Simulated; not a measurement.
# GaNHCl (triplet): wB97M-V, B2PLYP, PBE-QIDH, RPA-PBE over vertical spin and charge gaps and displaced geometries, cc-pVDZ

Aim: run GaNHCl (triplet) with these functionals over vertical spin and charge gaps and displaced geometries, and hold them against the top wave-function level at the same points.

Method: cc-pVDZ, all electrons in the functionals, frozen cores in the correlation of double hybrids and RPA; program: unnamed code, Gaussian basis.

Plan: wB97M-V, B2PLYP, PBE-QIDH, RPA-PBE, at charge 0, triplet; charge 0, singlet; charge 0, quintet; charge 1, doublet; charge 1, quartet; displaced geometry v1; displaced geometry v2 (not every functional at every point).

24 further runs of the same task are left out: 6 for a known fault of the program, 4 that didn't finish, 14 set aside as unsound or not needed. Runs told in other sessions of the task aren't counted.

### 1 The system

The geometry is a PBE0/def2-TZVP stationary point (not a proven minimum). No spin-orbit coupling is included. The filled d shell of Ga may be among the frozen orbitals whatever the setting's name suggests.

4 atoms, charge 0, spin multiplicity 3.

Atoms are counted from 1 here; the program's logs count them from 0.

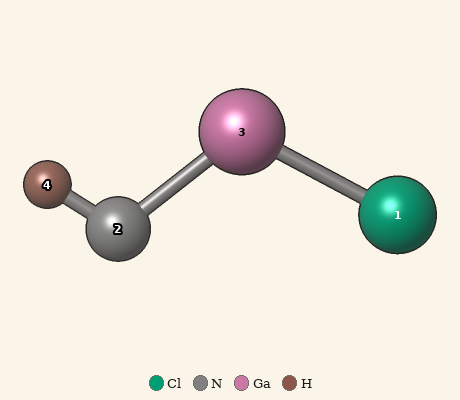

The structure; chlorine teal, nitrogen grey, gallium pink, hydrogen brown; atoms are numbered from 1 in the order of the file.

No dispersion term is added; wB97M-V holds VV10 nonlocal correlation.

The geometry shown and the zero of energy belong to the point charge 0, triplet. The yardstick, UCCSDT(Q), and other wave-function levels (R restricted, U unrestricted, valence and pair active spaces) come from earlier runs.

### 2 wB97M-V, charge 0, triplet

Input file in.yaml:

```yaml
crystal:
  periodic: [false, false, false]
  atoms:
    - {symbol: Cl, position_ang: [0.000000, 0.334515, 1.618034]}
    - {symbol: N, position_ang: [0.000000, 1.033293, -1.756376]}
    - {symbol: Ga, position_ang: [0.000000, -0.386699, -0.430861]}
    - {symbol: H, position_ang: [0.000000, 0.624237, -2.700788]}
basis:
  gaussian: {orbitals: cc-pVDZ}
magnetization: {spin_polarized: true, initial_magnetization: 2}
hamiltonian: {xc: {name: wB97M-V}}
output: {forces: true, orbitals: {seedname: orbitals}}
```

Run with:

```
$ dft run in.yaml --threads 1 --pin off --events-out ev --progress --plain --max-ram 2393MiB
```

Log (excerpt; [...] marks lines left out):

```text
Functional definition: wB97M-V
  name "wB97M-V"
  cite "Mardirossian & Head-Gordon, J. Chem. Phys. 144, 214110 (2016) doi:10.1063/1.4952647"
  cite "Becke, J. Chem. Phys. 107, 8554 (1997) doi:10.1063/1.475007"
  cite "Vydrov & Van Voorhis, J. Chem. Phys. 133, 244103 (2010) doi:10.1063/1.3521275"
  # Of w^i u^j: cxij and so on, Table III.
[...]
  gx(w, u) = 1 - cx + cx01*u + cx10*w
  gss(w, u) = css00 + css04*u^4 + css10*w + css20*w^2 + css43*w^4*u^3
  gos(w, u) = cos00 + cos10*w + (cos20 + cos21*u)*w^2 + (cos60 + cos61*u)*w^6
[...]
      + integral(e_c_pw_mod_opposite_spin*gos(b97_w_opposite, b97_u_opposite)) + vv10(b, c)
698 factors; integrals over basis functions are off by at most 1.4e-3 eV
172 factors; integrals over basis functions are off by at most 1.7e-5 eV
[...]
mean field -66401.23078600 eV, -2440.2002230148 hartree, gradient 5.8e-5 eV, S^2 2.013438; 1 other end points of the search recorded, 0 dependent functions left out
[...]
reference -66401.23082308 eV, -2440.2002243772 hartree; 29, 27 occupied and 35, 37 virtual orbitals, 698 factors
Total energy: -66401.23082308 eV, -2440.2002243772 hartree
Atom 0 at     0.000000     0.334515     1.618034 Å, force    -0.000000     0.107376     0.219131 eV/Å
Atom 1 at     0.000000     1.033293    -1.756376 Å, force    -0.000000     0.268919     0.237825 eV/Å
Atom 2 at     0.000000    -0.386699    -0.430861 Å, force     0.000000    -0.231389    -0.156957 eV/Å
Atom 3 at     0.000000     0.624237    -2.700788 Å, force     0.000000    -0.144906    -0.299999 eV/Å
Dipole moment:    -0.000000    -0.317310    -0.580446 e Å
```

Run time: 15 s. Hardware: 1 thread of Arm Neoverse V2, shared host; peak memory 0.29 GiB.

From the report: ⟨S²⟩ of the determinant 2.013 (pure triplet: 2.00).

### 3 wB97M-V, charge 0, singlet

Edit in.yaml of step 2 so:

```diff
@@ -9,4 +9,4 @@
   gaussian: {orbitals: cc-pVDZ}
-magnetization: {spin_polarized: true, initial_magnetization: 2}
+magnetization: {spin_polarized: true, initial_magnetization: 0}
 hamiltonian: {xc: {name: wB97M-V}}
-output: {forces: true, orbitals: {seedname: orbitals}}
+output: {orbitals: {seedname: orbitals}}
```

The command is unchanged.

Log (excerpt; [...] marks lines left out):

```text
Functional definition: wB97M-V
  name "wB97M-V"
  cite "Mardirossian & Head-Gordon, J. Chem. Phys. 144, 214110 (2016) doi:10.1063/1.4952647"
  cite "Becke, J. Chem. Phys. 107, 8554 (1997) doi:10.1063/1.475007"
  cite "Vydrov & Van Voorhis, J. Chem. Phys. 133, 244103 (2010) doi:10.1063/1.3521275"
  # Of w^i u^j: cxij and so on, Table III.
[...]
  gx(w, u) = 1 - cx + cx01*u + cx10*w
[...]
698 factors; integrals over basis functions are off by at most 1.4e-3 eV
172 factors; integrals over basis functions are off by at most 1.7e-5 eV
[...]
mean field -66401.04660882 eV, -2440.1934546280 hartree, gradient 3.1e-6 eV, S^2 0.668174; 10 other end points of the search recorded, 0 dependent functions left out
reference -66401.04664627 eV, -2440.1934560044 hartree; 28, 28 occupied and 36, 36 virtual orbitals, 698 factors
Total energy: -66401.04664627 eV, -2440.1934560044 hartree
```

Run time: 76 s. Hardware: 1 thread of Arm Neoverse V2, shared host; peak memory 0.32 GiB.

From the report: ⟨S²⟩ of the determinant 0.668 (pure singlet: 0.00). The determinant of wB97M-V (⟨S²⟩ 0.67) is far from a pure spin state, so its energy mixes those of several spin states; that is harmless only where they are near-degenerate.

From charge 0, triplet: +17.8 kJ/mol.

### 4 wB97M-V, charge 0, quintet

Edit in.yaml of step 3 so:

```diff
@@ -9,4 +9,4 @@
   gaussian: {orbitals: cc-pVDZ}
-magnetization: {spin_polarized: true, initial_magnetization: 0}
+magnetization: {spin_polarized: true, initial_magnetization: 4}
 hamiltonian: {xc: {name: wB97M-V}}
-output: {orbitals: {seedname: orbitals}}
+output: {forces: true, orbitals: {seedname: orbitals}}
```

Launched as before.

Log:

```text
Functional definition: wB97M-V
  name "wB97M-V"
  cite "Mardirossian & Head-Gordon, J. Chem. Phys. 144, 214110 (2016) doi:10.1063/1.4952647"
  cite "Becke, J. Chem. Phys. 107, 8554 (1997) doi:10.1063/1.475007"
  cite "Vydrov & Van Voorhis, J. Chem. Phys. 133, 244103 (2010) doi:10.1063/1.3521275"
  # Of w^i u^j: cxij and so on, Table III.
  parameter omega = 0.3/bohr
  parameter cx = 0.15
  parameter cx01 = 1.007
  parameter cx10 = 0.259
  parameter css00 = 0.443
  parameter css04 = -1.437
  parameter css10 = -4.535
  parameter css20 = -3.390
  parameter css43 = 4.278
  parameter cos00 = 1.000
  parameter cos10 = 1.358
  parameter cos20 = 2.924
  parameter cos21 = -8.812
  parameter cos60 = -1.390
  parameter cos61 = 9.142
  parameter b = 6.0
  parameter c = 0.01
  gx(w, u) = 1 - cx + cx01*u + cx10*w
  gss(w, u) = css00 + css04*u^4 + css10*w + css20*w^2 + css43*w^4*u^3
  gos(w, u) = cos00 + cos10*w + (cos20 + cos21*u)*w^2 + (cos60 + cos61*u)*w^6
  exchange = spin_sum(e_x_unif_sr(omega)*gx(b97_w, b97_u_x)) + cx*exact_x_sr(omega) + exact_x_lr(omega)
  correlation = spin_sum(e_c_pw_mod_same_spin*gss(b97_w, b97_u_same))
      + integral(e_c_pw_mod_opposite_spin*gos(b97_w_opposite, b97_u_opposite)) + vv10(b, c)
698 factors; integrals over basis functions are off by at most 1.4e-3 eV
172 factors; integrals over basis functions are off by at most 1.7e-5 eV
mean field evaluation 1: about -66395.0142 eV, gradient 9.6e0 eV
mean field evaluation 2: about -66395.6700 eV, gradient 5.1e0 eV
mean field evaluation 4: about -66395.9314 eV, gradient 6.9e-1 eV
mean field evaluation 8: about -66396.0091 eV, gradient 2.5e-1 eV
mean field evaluation 16: about -66396.0167 eV, gradient 1.2e-2 eV
mean field evaluation 32: about -66395.0195 eV, gradient 6.7e0 eV
mean field -66396.01667118 eV, -2440.0086078293 hartree, gradient 7.4e-5 eV, S^2 6.007783; 2 other end points of the search recorded, 0 dependent functions left out
the calculation of the forces begins
reference -66396.01670683 eV, -2440.0086091395 hartree; 30, 26 occupied and 34, 38 virtual orbitals, 698 factors
Total energy: -66396.01670683 eV, -2440.0086091395 hartree
Atom 0 at     0.000000     0.334515     1.618034 Å, force    -0.000000     0.325447     0.413651 eV/Å
Atom 1 at     0.000000     1.033293    -1.756376 Å, force     0.000000     1.897979    -1.990000 eV/Å
Atom 2 at     0.000000    -0.386699    -0.430861 Å, force    -0.000000    -2.895568     2.414415 eV/Å
Atom 3 at     0.000000     0.624237    -2.700788 Å, force     0.000000     0.672142    -0.838066 eV/Å
Dipole moment:    -0.000000     0.312583    -1.118411 e Å
```

Run time: 19 s. Hardware: 1 thread of Arm Neoverse V2, shared host; peak memory 0.29 GiB.

From the report: ⟨S²⟩ of the determinant 6.008 (pure quintet: 6.00).

From charge 0, triplet: +503.1 kJ/mol.

### 5 wB97M-V, charge 1, doublet

Edit in.yaml of step 4 so:

```diff
@@ -9,3 +9,4 @@
   gaussian: {orbitals: cc-pVDZ}
-magnetization: {spin_polarized: true, initial_magnetization: 4}
+total_charge: 1
+magnetization: {spin_polarized: true, initial_magnetization: 1}
 hamiltonian: {xc: {name: wB97M-V}}
```

The command is unchanged.

Log:

```text
Functional definition: wB97M-V
  name "wB97M-V"
  cite "Mardirossian & Head-Gordon, J. Chem. Phys. 144, 214110 (2016) doi:10.1063/1.4952647"
  cite "Becke, J. Chem. Phys. 107, 8554 (1997) doi:10.1063/1.475007"
  cite "Vydrov & Van Voorhis, J. Chem. Phys. 133, 244103 (2010) doi:10.1063/1.3521275"
  # Of w^i u^j: cxij and so on, Table III.
  parameter omega = 0.3/bohr
  parameter cx = 0.15
  parameter cx01 = 1.007
  parameter cx10 = 0.259
  parameter css00 = 0.443
  parameter css04 = -1.437
  parameter css10 = -4.535
  parameter css20 = -3.390
  parameter css43 = 4.278
  parameter cos00 = 1.000
  parameter cos10 = 1.358
  parameter cos20 = 2.924
  parameter cos21 = -8.812
  parameter cos60 = -1.390
  parameter cos61 = 9.142
  parameter b = 6.0
  parameter c = 0.01
  gx(w, u) = 1 - cx + cx01*u + cx10*w
  gss(w, u) = css00 + css04*u^4 + css10*w + css20*w^2 + css43*w^4*u^3
  gos(w, u) = cos00 + cos10*w + (cos20 + cos21*u)*w^2 + (cos60 + cos61*u)*w^6
  exchange = spin_sum(e_x_unif_sr(omega)*gx(b97_w, b97_u_x)) + cx*exact_x_sr(omega) + exact_x_lr(omega)
  correlation = spin_sum(e_c_pw_mod_same_spin*gss(b97_w, b97_u_same))
      + integral(e_c_pw_mod_opposite_spin*gos(b97_w_opposite, b97_u_opposite)) + vv10(b, c)
698 factors; integrals over basis functions are off by at most 1.4e-3 eV
172 factors; integrals over basis functions are off by at most 1.7e-5 eV
mean field evaluation 1: about -66385.5183 eV, gradient 3.5e1 eV
mean field evaluation 2: about -66380.4672 eV, gradient 4.7e1 eV
mean field evaluation 4: about -66392.4403 eV, gradient 2.6e0 eV
mean field evaluation 8: about -66392.5308 eV, gradient 3.8e-1 eV
mean field evaluation 16: about -66392.5534 eV, gradient 1.2e-2 eV
mean field evaluation 32: about -66392.2720 eV, gradient 1.4e0 eV
mean field -66392.55339256 eV, -2439.8813346876 hartree, gradient 5.5e-5 eV, S^2 0.847661; 2 other end points of the search recorded, 0 dependent functions left out
the calculation of the forces begins
reference -66392.55343043 eV, -2439.8813360794 hartree; 28, 27 occupied and 36, 37 virtual orbitals, 698 factors
Total energy: -66392.55343043 eV, -2439.8813360794 hartree
Atom 0 at     0.000000     0.334515     1.618034 Å, force     0.000000    -1.106957    -1.263575 eV/Å
Atom 1 at     0.000000     1.033293    -1.756376 Å, force    -0.000000    -1.276456     0.559925 eV/Å
Atom 2 at     0.000000    -0.386699    -0.430861 Å, force     0.000000     2.259403     1.436979 eV/Å
Atom 3 at     0.000000     0.624237    -2.700788 Å, force     0.000000     0.124010    -0.733329 eV/Å
Dipole moment:    -0.000000    -0.548194    -0.928843 e Å
```

Run time: 20 s. Hardware: 1 thread of Arm Neoverse V2, shared host; peak memory 0.29 GiB.

From the report: ⟨S²⟩ of the determinant 0.848 (pure doublet: 0.75).

From charge 0, triplet: +837.2 kJ/mol.

### 6 wB97M-V, charge 1, quartet

Edit in.yaml of step 5 so:

```diff
@@ -10,4 +10,4 @@
 total_charge: 1
-magnetization: {spin_polarized: true, initial_magnetization: 1}
+magnetization: {spin_polarized: true, initial_magnetization: 3}
 hamiltonian: {xc: {name: wB97M-V}}
-output: {forces: true, orbitals: {seedname: orbitals}}
+output: {orbitals: {seedname: orbitals}}
```

Same command.

Log (excerpt; [...] marks lines left out):

```text
Functional definition: wB97M-V
  name "wB97M-V"
  cite "Mardirossian & Head-Gordon, J. Chem. Phys. 144, 214110 (2016) doi:10.1063/1.4952647"
  cite "Becke, J. Chem. Phys. 107, 8554 (1997) doi:10.1063/1.475007"
  cite "Vydrov & Van Voorhis, J. Chem. Phys. 133, 244103 (2010) doi:10.1063/1.3521275"
  # Of w^i u^j: cxij and so on, Table III.
[...]
  gx(w, u) = 1 - cx + cx01*u + cx10*w
[...]
698 factors; integrals over basis functions are off by at most 1.4e-3 eV
172 factors; integrals over basis functions are off by at most 1.7e-5 eV
[...]
mean field -66390.69503675 eV, -2439.8130413713 hartree, gradient 3.7e-5 eV, S^2 3.760328; 3 other end points of the search recorded, 0 dependent functions left out
reference -66390.69507302 eV, -2439.8130427041 hartree; 29, 26 occupied and 35, 38 virtual orbitals, 698 factors
Total energy: -66390.69507302 eV, -2439.8130427041 hartree
```

Run time: 19 s. Hardware: 1 thread of Arm Neoverse V2, shared host; peak memory 0.29 GiB.

From the report: ⟨S²⟩ of the determinant 3.760 (pure quartet: 3.75).

From charge 0, triplet: +1016.5 kJ/mol.

### 7 wB97M-V, displaced geometry v1

Input file in.yaml:

```yaml
crystal:
  periodic: [false, false, false]
  atoms:
    - {symbol: Cl, position_ang: [-0.026777, 0.311520, 1.650725]}
    - {symbol: N, position_ang: [-0.027610, 0.994155, -1.734838]}
    - {symbol: Ga, position_ang: [0.020354, -0.366527, -0.451936]}
    - {symbol: H, position_ang: [-0.082423, 0.581595, -2.692061]}
basis:
  gaussian: {orbitals: cc-pVDZ}
magnetization: {spin_polarized: true, initial_magnetization: 2}
hamiltonian: {xc: {name: wB97M-V}}
output: {forces: true, orbitals: {seedname: orbitals}}
```

The command is unchanged.

Log:

```text
Functional definition: wB97M-V
  name "wB97M-V"
  cite "Mardirossian & Head-Gordon, J. Chem. Phys. 144, 214110 (2016) doi:10.1063/1.4952647"
  cite "Becke, J. Chem. Phys. 107, 8554 (1997) doi:10.1063/1.475007"
  cite "Vydrov & Van Voorhis, J. Chem. Phys. 133, 244103 (2010) doi:10.1063/1.3521275"
  # Of w^i u^j: cxij and so on, Table III.
  parameter omega = 0.3/bohr
  parameter cx = 0.15
  parameter cx01 = 1.007
  parameter cx10 = 0.259
  parameter css00 = 0.443
  parameter css04 = -1.437
  parameter css10 = -4.535
  parameter css20 = -3.390
  parameter css43 = 4.278
  parameter cos00 = 1.000
  parameter cos10 = 1.358
  parameter cos20 = 2.924
  parameter cos21 = -8.812
  parameter cos60 = -1.390
  parameter cos61 = 9.142
  parameter b = 6.0
  parameter c = 0.01
  gx(w, u) = 1 - cx + cx01*u + cx10*w
  gss(w, u) = css00 + css04*u^4 + css10*w + css20*w^2 + css43*w^4*u^3
  gos(w, u) = cos00 + cos10*w + (cos20 + cos21*u)*w^2 + (cos60 + cos61*u)*w^6
  exchange = spin_sum(e_x_unif_sr(omega)*gx(b97_w, b97_u_x)) + cx*exact_x_sr(omega) + exact_x_lr(omega)
  correlation = spin_sum(e_c_pw_mod_same_spin*gss(b97_w, b97_u_same))
      + integral(e_c_pw_mod_opposite_spin*gos(b97_w_opposite, b97_u_opposite)) + vv10(b, c)
699 factors; integrals over basis functions are off by at most 1.5e-3 eV
171 factors; integrals over basis functions are off by at most 1.9e-5 eV
mean field evaluation 1: about -66398.6539 eV, gradient 2.1e1 eV
mean field evaluation 2: about -66399.0335 eV, gradient 2.1e1 eV
mean field evaluation 4: about -66401.1375 eV, gradient 1.0e0 eV
mean field evaluation 8: about -66401.1826 eV, gradient 3.3e-2 eV
mean field evaluation 16: about -66401.1826 eV, gradient 1.3e-3 eV
mean field -66401.18261996 eV, -2440.1984529453 hartree, gradient 2.1e-5 eV, S^2 2.011090; 2 other end points of the search recorded, 0 dependent functions left out
the calculation of the forces begins
reference -66401.18265727 eV, -2440.1984543166 hartree; 29, 27 occupied and 35, 37 virtual orbitals, 699 factors
Total energy: -66401.18265727 eV, -2440.1984543166 hartree
Atom 0 at    -0.026777     0.311520     1.650725 Å, force     0.005331    -0.024258    -0.261362 eV/Å
Atom 1 at    -0.027610     0.994155    -1.734838 Å, force    -0.053204     0.747060    -1.040842 eV/Å
Atom 2 at     0.020354    -0.366527    -0.451936 Å, force     0.027961    -0.870789     1.035834 eV/Å
Atom 3 at    -0.082423     0.581595    -2.692061 Å, force     0.019912     0.147986     0.266370 eV/Å
Dipole moment:     0.000290    -0.304183    -0.642599 e Å
```

Run time: 17 s. Hardware: 1 thread of Arm Neoverse V2, shared host; peak memory 0.29 GiB.

From the report: ⟨S²⟩ of the determinant 2.011 (pure triplet: 2.00).

From charge 0, triplet: +4.6 kJ/mol.

(Part 1 of 3 ends here.)
